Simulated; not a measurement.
# Single-point calculation, with input and output: C2H8OSi2

The run: single-point calculation of C2H8OSi2, SMILES CC(=O)[SiH2][SiH3]. Method and program: RKS PBEsol-d3bj/ANO-RCC-VTZP.

The geometry comes from this level: PBE0-D4/def2-TZVP.

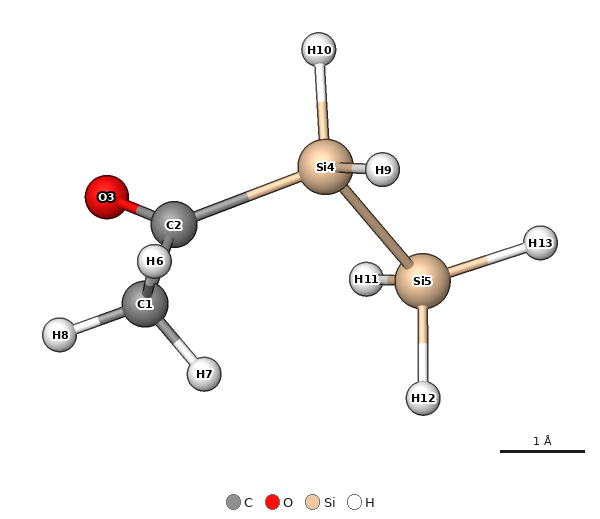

**Figure 1.** The structure as given in the input (ball-and-stick view, seen at a tilt; atoms are numbered from 1 in the order of the input). Bond lengths as drawn: C–C 1.50 Å, C–H 1.09 Å, C–O 1.21 Å, C–Si 1.94 Å, H–Si 1.48 to 1.49 Å and Si–Si 2.34 Å.

Input file:
```yaml
crystal:
  periodic: [false, false, false]
  atoms:
    - {symbol: C, position_ang: [-2.085865, 0.282136, 0.462179]}
    - {symbol: C, position_ang: [-0.961819, 0.789996, -0.395290]}
    - {symbol: O, position_ang: [-1.140365, 1.197325, -1.518563]}
    - {symbol: Si, position_ang: [0.852329, 0.744208, 0.288756]}
    - {symbol: Si, position_ang: [1.844020, -1.226859, -0.490157]}
    - {symbol: H, position_ang: [-2.173817, 0.908048, 1.355793]}
    - {symbol: H, position_ang: [-1.859274, -0.730137, 0.812442]}
    - {symbol: H, position_ang: [-3.024629, 0.287833, -0.092803]}
    - {symbol: H, position_ang: [0.856838, 0.749295, 1.779503]}
    - {symbol: H, position_ang: [1.561117, 1.945359, -0.219337]}
    - {symbol: H, position_ang: [1.843035, -1.243555, -1.975754]}
    - {symbol: H, position_ang: [1.066092, -2.394827, 0.006351]}
    - {symbol: H, position_ang: [3.242739, -1.343521, 0.001781]}
basis:
  gaussian: {orbitals: ANO-RCC-VTZP, final_grid: {core_spheres: 8, valence_spheres: 7, degree: 23}}
hamiltonian: {xc: {name: PBEsol}, dispersion: d3bj}
```

Machine: 4 threads of Arm Neoverse V2, 23 GiB of memory available, shared host.

Command:
```bash
dft run in.yaml --threads 4 --pin off --events-out ev --progress --plain --max-ram 10444MiB
```

Log:
```
Functional definition: PBEsol
  name "PBEsol"
  cite "Perdew et al., Phys. Rev. Lett. 100, 136406 (2008) doi:10.1103/PhysRevLett.100.136406"
  cite "Perdew, Burke & Ernzerhof, Phys. Rev. Lett. 77, 3865 (1996) doi:10.1103/PhysRevLett.77.3865"
  parent pbesol
  exchange = pbesol_x
  correlation = pbesol_c
1788 factors; their error is unknown
mean field evaluation 1: about -19975.2990 eV, gradient 6.5e1 eV
mean field evaluation 2: about -19943.8653 eV, gradient 1.3e2 eV
mean field evaluation 4: about -19984.3332 eV, gradient 1.2e1 eV
mean field evaluation 8: about -19984.6364 eV, gradient 1.4e-1 eV
mean field evaluation 16: about -19984.5804 eV, gradient 1.9e-4 eV
mean field -19984.58044265 eV, -734.4197852323 hartree, gradient 3.6e-5 eV, S^2 0.000000; 0 other end points of the search recorded, 0 dependent functions left out
reference -19984.58051437 eV, -734.4197878679 hartree; 28, 28 occupied and 242, 242 virtual orbitals, 1788 factors
Total energy: -19984.71128938 eV, -734.4245937609 hartree
Relativity: scalar
```

Summary:

| quantity | value |
| --- | --- |
| outcome | converged |
| total energy | −19984.7113 eV |
| mean-field energy | −19984.5805 eV |
| dispersion energy | −0.1308 eV |
| SCF solution under orbital rotations | stable |
| wall time | 3.1 s (CPU time 11 s) |
| peak memory | 0.55 GiB |
